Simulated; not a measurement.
GaMo17S36: geometry relaxation (part 1 of 4)

GaMo17S36 (defect cell, 54 atoms in the cell), computed with DFT PBE, scalar-relativistic, plane waves, PAW, spin-polarised.

The structure derives from a Materials Project entry.

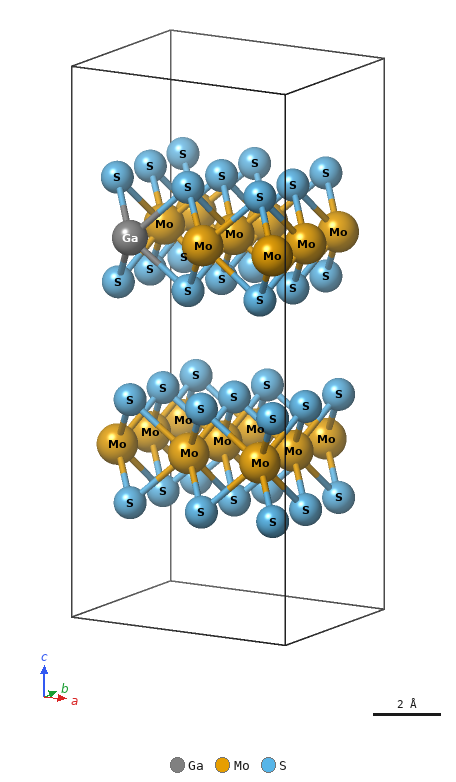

Figure 1. The structure as given in the input (ball-and-stick view of the cell of the calculation, with the vacuum cut short, seen slightly off an axis). An atom can appear more than once, as a periodic image.

### Input file
```yaml
crystal:
  lattice:
    - [9.553624, 0.0, 0.0]
    - [-4.776812, 8.273681, 0.0]
    - [0.0, 0.0, 21.670535]
  atoms:
    - { symbol: Ga, position: [0.2205002255, 0.1128188896, 0.1474474244], spin: 0.5 }
    - { symbol: Mo, position: [0.2264646258, 0.4468275609, 0.1499976156] }
    - { symbol: Mo, position: [0.2229663338, 0.7745673338, 0.149596564] }
    - { symbol: Mo, position: [0.5600709309, 0.1131277691, 0.1499757453] }
    - { symbol: Mo, position: [0.5541074544, 0.4425289411, 0.1488325874] }
    - { symbol: Mo, position: [0.555556, 0.777778, 0.14884] }
    - { symbol: Mo, position: [0.8879664007, 0.1092697726, 0.1489027735] }
    - { symbol: Mo, position: [0.888889, 0.444444, 0.14884] }
    - { symbol: Mo, position: [0.8885886188, 0.7744639849, 0.1486815073] }
    - { symbol: Mo, position: [0.111111, 0.222222, 0.85116] }
    - { symbol: Mo, position: [0.111111, 0.555556, 0.85116] }
    - { symbol: Mo, position: [0.111111, 0.888889, 0.85116] }
    - { symbol: Mo, position: [0.444444, 0.222222, 0.85116] }
    - { symbol: Mo, position: [0.444444, 0.555556, 0.85116] }
    - { symbol: Mo, position: [0.444444, 0.888889, 0.85116] }
    - { symbol: Mo, position: [0.777778, 0.222222, 0.85116] }
    - { symbol: Mo, position: [0.777778, 0.555556, 0.85116] }
    - { symbol: Mo, position: [0.777778, 0.888889, 0.85116] }
    - { symbol: S, position: [0.1104062049, 0.2235761441, 0.2216063556], spin: 0.5 }
    - { symbol: S, position: [0.111111, 0.555556, 0.220375] }
    - { symbol: S, position: [0.1078598765, 0.8920701979, 0.2208190847], spin: 0.5 }
    - { symbol: S, position: [0.4445405365, 0.215931678, 0.2210924522], spin: 0.5 }
    - { symbol: S, position: [0.444444, 0.555556, 0.220375] }
    - { symbol: S, position: [0.444444, 0.888889, 0.220375] }
    - { symbol: S, position: [0.777778, 0.222222, 0.220375] }
    - { symbol: S, position: [0.777778, 0.555556, 0.220375] }
    - { symbol: S, position: [0.777778, 0.888889, 0.220375] }
    - { symbol: S, position: [0.222222, 0.111111, 0.922749] }
    - { symbol: S, position: [0.222222, 0.444444, 0.922749] }
    - { symbol: S, position: [0.222222, 0.777778, 0.922749] }
    - { symbol: S, position: [0.555556, 0.111111, 0.922749] }
    - { symbol: S, position: [0.555556, 0.444444, 0.922749] }
    - { symbol: S, position: [0.555556, 0.777778, 0.922749] }
    - { symbol: S, position: [0.888889, 0.111111, 0.922749] }
    - { symbol: S, position: [0.888889, 0.444444, 0.922749] }
    - { symbol: S, position: [0.888889, 0.777778, 0.922749] }
    - { symbol: S, position: [0.1137539556, 0.2264060202, 0.0763788866], spin: 0.5 }
    - { symbol: S, position: [0.111111, 0.555556, 0.077251] }
    - { symbol: S, position: [0.1148390108, 0.8854470975, 0.0781939994], spin: 0.5 }
    - { symbol: S, position: [0.4418303519, 0.2225449995, 0.0772057957], spin: 0.5 }
    - { symbol: S, position: [0.444444, 0.555556, 0.077251] }
    - { symbol: S, position: [0.444444, 0.888889, 0.077251] }
    - { symbol: S, position: [0.777778, 0.222222, 0.077251] }
    - { symbol: S, position: [0.777778, 0.555556, 0.077251] }
    - { symbol: S, position: [0.777778, 0.888889, 0.077251] }
    - { symbol: S, position: [0.222222, 0.111111, 0.779625] }
    - { symbol: S, position: [0.222222, 0.444444, 0.779625] }
    - { symbol: S, position: [0.222222, 0.777778, 0.779625] }
    - { symbol: S, position: [0.555556, 0.111111, 0.779625] }
    - { symbol: S, position: [0.555556, 0.444444, 0.779625] }
    - { symbol: S, position: [0.555556, 0.777778, 0.779625] }
    - { symbol: S, position: [0.888889, 0.111111, 0.779625] }
    - { symbol: S, position: [0.888889, 0.444444, 0.779625] }
    - { symbol: S, position: [0.888889, 0.777778, 0.779625] }
magnetization:
  spin_polarized: true
basis:
  ecutwfc: 420
  fft_grid_basis: typed
kpoints:
  mp_grid: { grid: [3, 3, 1] }
hamiltonian:
  xc: pbe
  pseudopotentials: { kind: paw }
scf:
  occupations: { method: gaussian, width: 0.05 }
output:
  forces: true
  stress: false
  eigenvalues: false
  bader: false
  write_density: false
  volumetric_format: npy
  populations: true
relax:
  adjacent_minimum: "off"
  max_steps: 30
  f_tol: 0.05
```

Command:
```bash
dft run input.yaml --threads 8 --pin off --max-ram 16384MiB --backend cpu --events-out ev --progress --plain --runs-dir out
```

### Log
```
settings of this run that can trade accuracy for cost: output.eigenvalues: false. Do not mix this run's numbers with those of runs without the same settings; the input reference describes each key
Engine: dft, aarch64-unknown-linux-gnu
Pseudopotentials: kind: paw
Pseudopotential: Ga, paw, valence charge 13, recommended cutoff 420 eV (normal), Ga.paw
Pseudopotential: Mo, paw, valence charge 14, recommended cutoff 420 eV (normal), Mo.paw
Pseudopotential: S, paw, valence charge 6, recommended cutoff 420 eV (normal), S.paw
Functional definition: PBE
  parameter kappa = 0.804
  parameter beta = 0.06672455060314922
  exchange = pbe_x(kappa = kappa, mu = beta*pi^2/3)
  correlation = pbe_c(beta = beta)
Crystal: 54 atoms, lattice volume = 1712.918 Å³
Basis set: ecut = 420 eV, 33385 PW (Γ), exchange–correlation on 128×128×300 points (8 copies of the dense FFT grid, shifted against one another)
Bands: 290, of which v1, the nominal top of the filled ones, is band 234 counted from 1 (233 counted from 0)
Symmetry: 1 space group operations
Space group: P1 (ITA 1), of the structure as read, at distance tolerance 1.2e-4 Å
Magnetic group: BNS 1.1 (UNI 1), of the structure as read, at distance tolerance 1.2e-4 Å
k-points: 5 of 9 (time reversal used)
Non-local potential: Ga, projectors of the file, l = 0: 2, l = 1: 2, l = 2: 3, l = 3: 1
Non-local potential: Mo, projectors of the file, l = 0: 3, l = 1: 2, l = 2: 2, l = 3: 1
Non-local potential: S, projectors of the file, l = 0: 2, l = 1: 2, l = 2: 2
PAW form: soft (Blöchl's): semilocal exchange-correlation on the pseudo side does not see the compensation charge
PAW one-centre angular grid: Ga, 590 points (default); XC on 64 Gauss nodes
PAW one-centre angular grid: Mo, 590 points (default); XC on 64 Gauss nodes
PAW one-centre angular grid: S, 110 points (default); XC on 64 Gauss nodes
Starting moments: Σ|m| = 3.5 μB on 7 of 54 sites
Initial wavefunctions: pseudopotential atomic-orbital guess
Functional: x = pbe(κ = 0.804, μ = 0.2195149727645171), c = pbe(β = 0.06672455060314922)
SCF iter   1: F=—  HF=-120569.888310 eV  |F-HF|=—  |Δ(HF+E_count)|=         —  Δρ=3.27e-2 (↑3.20e-2 ↓3.27e-2)  dr2=1.08e2  dr2_m=1.86e-1  M=0.781 μB ∫|m|=1.077 μB  β_m=0.30  ethr=3.10e-3  ⟨swp⟩=7.0  Hψ=12742  notcnv=0
Mixer restart at iter 1: flushing history
preconditioner: auto → Resta (q_TF=auto, 2.197 Å⁻¹)  ε∞=4.4  [insulator: Δε(μ)=0.064 eV  Ē_g=8.789 eV  σ=0.050 eV  W_gap=0.59  n_scr=332 (ndim 8)  ℏωp=16.3 eV  f_vac=0.404  D(μ)=10.12/eV (n_scr^D=36)  ε∞_Penn≈4.4  vacuum switching on, ρ_ref=5.6e-3 e/Å³]
spin=Collinear: Resta preconditioning applied to the charge; magnetization (m = ρ↑ − ρ↓) channel mixes plain (no charge-response kernel on spin).
SCF iter   2: F=—  HF=-120553.651630 eV  |F-HF|=—  |Δ(HF+E_count)|=    1.62e1  Δρ=1.41e-2 (↑1.35e-2 ↓1.41e-2)  dr2=1.35e1  dr2_m=1.01e-1  M=0.800 μB ∫|m|=1.015 μB  β_m=0.36  ethr=3.10e-3  ⟨swp⟩=3.0  Hψ=5696  notcnv=0  defer=463
preconditioner: auto → LDOS  [metal: Δε(μ)=0.011 eV  Ē_g=8.198 eV  σ=0.050 eV  W_gap=0.13  n_scr=332 (ndim 8)  ℏωp=16.3 eV  f_vac=0.405  D(μ)=17.19/eV (n_scr^D=68)]
spin=Collinear: LDOS preconditioning applied to the charge; magnetization (m = ρ↑ − ρ↓) channel mixes plain (no charge-response kernel on spin).
SCF iter   3: F=—  HF=-120552.037978 eV  |F-HF|=—  |Δ(HF+E_count)|=    1.61e0  Δρ=7.16e-3 (↑6.97e-3 ↓7.16e-3)  dr2=2.87e0  dr2_m=4.37e-2  M=0.743 μB ∫|m|=0.891 μB  β_m=0.40  ethr=2.89e-3  ⟨swp⟩=2.5  Hψ=4654  notcnv=0  defer=476
SCF iter   4: F=—  HF=-120552.399651 eV  |F-HF|=—  |Δ(HF+E_count)|=   3.62e-1  Δρ=4.04e-3 (↑4.04e-3 ↓3.92e-3)  dr2=1.89e0  dr2_m=1.64e-2  M=0.697 μB ∫|m|=0.795 μB  β_m=0.39  ethr=6.16e-4  ⟨swp⟩=3.0  Hψ=4330  notcnv=0  defer=476
SCF iter   5: F=—  HF=-120552.351446 eV  |F-HF|=—  |Δ(HF+E_count)|=   4.82e-2  Δρ=2.19e-3 (↑2.19e-3 ↓2.10e-3)  dr2=6.42e-1  dr2_m=8.23e-3  M=0.686 μB ∫|m|=0.763 μB  β_m=0.36  ethr=4.05e-4  ⟨swp⟩=3.1  Hψ=4154  notcnv=0  defer=460
SCF iter   6: F=—  HF=-120552.338561 eV  |F-HF|=—  |Δ(HF+E_count)|=   1.29e-2  Δρ=1.08e-3 (↑1.08e-3 ↓1.00e-3)  dr2=6.58e-2  dr2_m=3.50e-3  M=0.668 μB ∫|m|=0.728 μB  β_m=0.39  ethr=1.37e-4  ⟨swp⟩=3.2  Hψ=3888  notcnv=0  defer=455
SCF iter   7: F=—  HF=-120552.350587 eV  |F-HF|=—  |Δ(HF+E_count)|=         —  Δρ=4.94e-4 (↑4.94e-4 ↓3.83e-4)  dr2=8.85e-3  dr2_m=1.73e-3  M=0.646 μB ∫|m|=0.695 μB  β_m=0.39  ethr=1.41e-5  ⟨swp⟩=2.0  Hψ=4634  notcnv=0  defer=455
SCF iter   8: F=—  HF=-120552.351788 eV  |F-HF|=—  |Δ(HF+E_count)|=   1.20e-3  Δρ=3.32e-4 (↑3.32e-4 ↓2.64e-4)  dr2=5.77e-3  dr2_m=8.32e-4  M=0.662 μB ∫|m|=0.714 μB  β_m=0.44  ethr=1.90e-6  ⟨swp⟩=2.0  Hψ=4476  notcnv=0  defer=455
SCF iter   9: F=—  HF=-120552.352561 eV  |F-HF|=—  |Δ(HF+E_count)|=   7.73e-4  Δρ=2.74e-4 (↑2.74e-4 ↓2.46e-4)  dr2=7.11e-3  dr2_m=5.39e-4  M=0.675 μB ∫|m|=0.732 μB  β_m=0.44  ethr=1.24e-6  ⟨swp⟩=2.0  Hψ=4115  notcnv=0  defer=455
SCF iter  10: F=—  HF=-120552.352755 eV  |F-HF|=—  |Δ(HF+E_count)|=   1.93e-4  Δρ=1.66e-4 (↑1.48e-4 ↓1.66e-4)  dr2=7.74e-4  dr2_m=3.07e-4  M=0.700 μB ∫|m|=0.769 μB  β_m=0.52  ethr=1.24e-6  ⟨swp⟩=2.0  Hψ=4084  notcnv=0  defer=455
SCF iter  11: F=—  HF=-120552.353178 eV  |F-HF|=—  |Δ(HF+E_count)|=   4.24e-4  Δρ=1.62e-4 (↑1.24e-4 ↓1.62e-4)  dr2=4.52e-4  dr2_m=2.78e-4  M=0.721 μB ∫|m|=0.803 μB  β_m=0.76  ethr=1.66e-7  ⟨swp⟩=2.3  Hψ=5001  notcnv=0  defer=455
SCF iter  12: F=—  HF=-120552.353872 eV  |F-HF|=—  |Δ(HF+E_count)|=   6.94e-4  Δρ=1.79e-4 (↑1.38e-4 ↓1.79e-4)  dr2=1.15e-3  dr2_m=3.04e-4  M=0.742 μB ∫|m|=0.843 μB  β_m=0.68  ethr=9.68e-8  ⟨swp⟩=2.6  Hψ=5207  notcnv=0  defer=455
SCF iter  13: F=—  HF=-120552.355049 eV  |F-HF|=—  |Δ(HF+E_count)|=   1.18e-3  Δρ=2.34e-4 (↑2.05e-4 ↓2.34e-4)  dr2=5.15e-3  dr2_m=3.65e-4  M=0.761 μB ∫|m|=0.900 μB  β_m=0.35  ethr=9.68e-8  ⟨swp⟩=3.0  Hψ=5857  notcnv=0  defer=455  recentre
SCF iter  14: F=—  HF=-120552.354415 eV  |F-HF|=—  |Δ(HF+E_count)|=   6.34e-4  Δρ=1.80e-4 (↑1.38e-4 ↓1.80e-4)  dr2=5.64e-4  dr2_m=3.55e-4  M=0.753 μB ∫|m|=0.883 μB  β_m=0.46  ethr=9.68e-8  ⟨swp⟩=2.9  Hψ=5610  notcnv=0  defer=455
SCF iter  15: F=-120552.355427 eV  HF=-120552.355911 eV  |F-HF|=4.84e-4  |Δ(HF+E_count)|=   1.50e-3  Δρ=1.99e-4 (↑1.71e-4 ↓1.99e-4)  dr2=1.06e-3  dr2_m=4.90e-4  M=0.775 μB ∫|m|=0.995 μB  β_m=0.46  ethr=9.68e-8  ⟨swp⟩=2.9  Hψ=5786  notcnv=0  defer=455
SCF iter  16: F=-120552.358273 eV  HF=-120552.358249 eV  |F-HF|=2.42e-5  |Δ(HF+E_count)|=   2.34e-3  Δρ=2.22e-4 (↑2.22e-4 ↓2.09e-4)  dr2=7.37e-4  dr2_m=6.74e-4  M=0.793 μB ∫|m|=1.190 μB  β_m=0.68  ethr=9.68e-8  ⟨swp⟩=3.1  Hψ=6238  notcnv=0  defer=455
SCF iter  17: F=-120552.362129 eV  HF=-120552.363090 eV  |F-HF|=9.61e-4  |Δ(HF+E_count)|=   4.84e-3  Δρ=2.80e-4 (↑2.80e-4 ↓1.46e-4)  dr2=1.80e-3  dr2_m=5.93e-4  M=0.797 μB ∫|m|=1.572 μB  β_m=0.96  ethr=9.68e-8  ⟨swp⟩=4.0  Hψ=7400  notcnv=0  defer=455
SCF iter  18: F=-120552.361026 eV  HF=-120552.362696 eV  |F-HF|=1.67e-3  |Δ(HF+E_count)|=   3.94e-4  Δρ=2.05e-4 (↑2.01e-4 ↓2.05e-4)  dr2=2.31e-3  dr2_m=4.96e-4  M=0.784 μB ∫|m|=1.496 μB  β_m=0.91  ethr=9.68e-8  ⟨swp⟩=2.6  Hψ=5248  notcnv=0  defer=455
SCF iter  19: F=-120552.352351 eV  HF=-120552.366312 eV  |F-HF|=1.40e-2  |Δ(HF+E_count)|=   3.62e-3  Δρ=2.75e-4 (↑2.75e-4 ↓2.63e-4)  dr2=1.50e-2  dr2_m=1.83e-4  M=0.786 μB ∫|m|=1.878 μB  β_m=0.92  ethr=9.68e-8  ⟨swp⟩=4.0  Hψ=7528  notcnv=0  defer=455  recentre
SCF iter  20: F=-120552.339909 eV  HF=-120552.368161 eV  |F-HF|=2.83e-2  |Δ(HF+E_count)|=   1.85e-3  Δρ=3.23e-4 (↑3.23e-4 ↓3.23e-4)  dr2=2.95e-2  dr2_m=7.77e-6  M=0.775 μB ∫|m|=1.862 μB  β_m=0.98  ethr=9.68e-8  ⟨swp⟩=3.0  Hψ=6622  notcnv=0  defer=457  recentre
SCF iter  21: F=-120552.356395 eV  HF=-120552.365869 eV  |F-HF|=9.47e-3  |Δ(HF+E_count)|=   2.29e-3  Δρ=2.14e-4 (↑2.14e-4 ↓1.95e-4)  dr2=9.98e-3  dr2_m=6.64e-5  M=0.773 μB ∫|m|=1.749 μB  β_m=0.18  ethr=9.68e-8  ⟨swp⟩=3.0  Hψ=6537  notcnv=0  defer=457  recentre
SCF iter  22: F=-120552.362193 eV  HF=-120552.363313 eV  |F-HF|=1.12e-3  |Δ(HF+E_count)|=   2.56e-3  Δρ=1.93e-4 (↑1.81e-4 ↓1.93e-4)  dr2=1.68e-3  dr2_m=4.15e-4  M=0.786 μB ∫|m|=1.553 μB  β_m=0.27  ethr=9.68e-8  ⟨swp⟩=3.6  Hψ=6577  notcnv=0  defer=455
SCF iter  23: F=-120552.364792 eV  HF=-120552.364847 eV  |F-HF|=5.53e-5  |Δ(HF+E_count)|=   1.53e-3  Δρ=1.00e-4 (↑1.00e-4 ↓7.04e-5)  dr2=1.90e-4  dr2_m=9.72e-5  M=0.780 μB ∫|m|=1.741 μB  β_m=0.36  ethr=9.68e-8  ⟨swp⟩=3.5  Hψ=6141  notcnv=0  defer=455
SCF iter  24: F=-120552.364993 eV  HF=-120552.365016 eV  |F-HF|=2.30e-5  |Δ(HF+E_count)|=   1.69e-4  Δρ=6.51e-5 (↑4.30e-5 ↓6.51e-5)  dr2=8.05e-5  dr2_m=4.08e-5  M=0.775 μB ∫|m|=1.909 μB  β_m=0.30  ethr=4.06e-8  ⟨swp⟩=3.8  Hψ=7219  notcnv=0  defer=455
SCF iter  25: F=-120552.365144 eV  HF=-120552.365150 eV  |F-HF|=6.12e-6  |Δ(HF+E_count)|=   1.34e-4  Δρ=2.21e-5 (↑1.31e-5 ↓2.21e-5)  dr2=1.74e-5  dr2_m=3.33e-6  M=0.776 μB ∫|m|=1.859 μB  β_m=0.32  ethr=1.72e-8  ⟨swp⟩=3.0  Hψ=5314  notcnv=0  defer=455
SCF iter  26: F=-120552.365160 eV  HF=-120552.365161 eV  |F-HF|=6.05e-7  |Δ(HF+E_count)|=   1.01e-5  Δρ=1.04e-5 (↑9.00e-6 ↓1.04e-5)  dr2=5.31e-6  dr2_m=8.95e-7  M=0.776 μB ∫|m|=1.835 μB  β_m=0.32  ethr=3.72e-9  ⟨swp⟩=3.0  Hψ=6495  notcnv=0  defer=455
SCF iter  27: F=-120552.365163 eV  HF=-120552.365163 eV  |F-HF|=1.46e-7  |Δ(HF+E_count)|=   2.54e-6  Δρ=5.96e-6 (↑5.76e-6 ↓5.96e-6)  dr2=2.05e-6  dr2_m=3.04e-7  M=0.775 μB ∫|m|=1.843 μB  β_m=0.31  ethr=1.14e-9  ⟨swp⟩=1.0  Hψ=8174  notcnv=0
SCF iter  28: F=-120552.365165 eV  HF=-120552.365164 eV  |F-HF|=5.65e-7  |Δ(HF+E_count)|=   9.42e-7  Δρ=4.37e-6 (↑4.37e-6 ↓3.67e-6)  dr2=5.79e-7  dr2_m=1.62e-7  M=0.775 μB ∫|m|=1.842 μB  ethr=4.40e-10  ⟨swp⟩=2.0  Hψ=5188  notcnv=0
at 3 of the mixer's solves, the last at iteration 16, it left a direction of its history that read negative out of its fit and stepped the other way along it
SCF 1 converged in 28 iterations: F = -120552.365165 eV  dr2 = 5.79e-7
  greatest PAW one-centre occupation: 0.998 electrons in one spin orbital (limit 2), on the Mo atom at site 3 (counted from 0), in its partial waves of l = 0
relax step   1: F+E_penalty+E_count = -120552.36516463 eV  Δ(F+E_penalty+E_count) = +0.000e0 eV  max|allowed force component| = 1.102e0 eV/Å  Δτ_max = 0.0000 Å  (28 SCF iters, dr2 threshold 6.25e-5 eV, accepted)
Initial density: handed on by an earlier stage of this run
Starting moments: Σ|m| = 3.5 μB on 7 of 54 sites; this step starts from the density that it was given
Initial wavefunctions: those handed on with the density
iter 1 solved again at ethr=3.61e-4 eV; its pass at ethr=3.10e-3 eV (dr2=1.68e0 eV) is discarded
```

The run behind this (54 atoms in its input) took 23 min of wall time on 8 threads of Arm Neoverse V2, with a peak memory of 12 GiB. The host was shared, and the program was a development build.
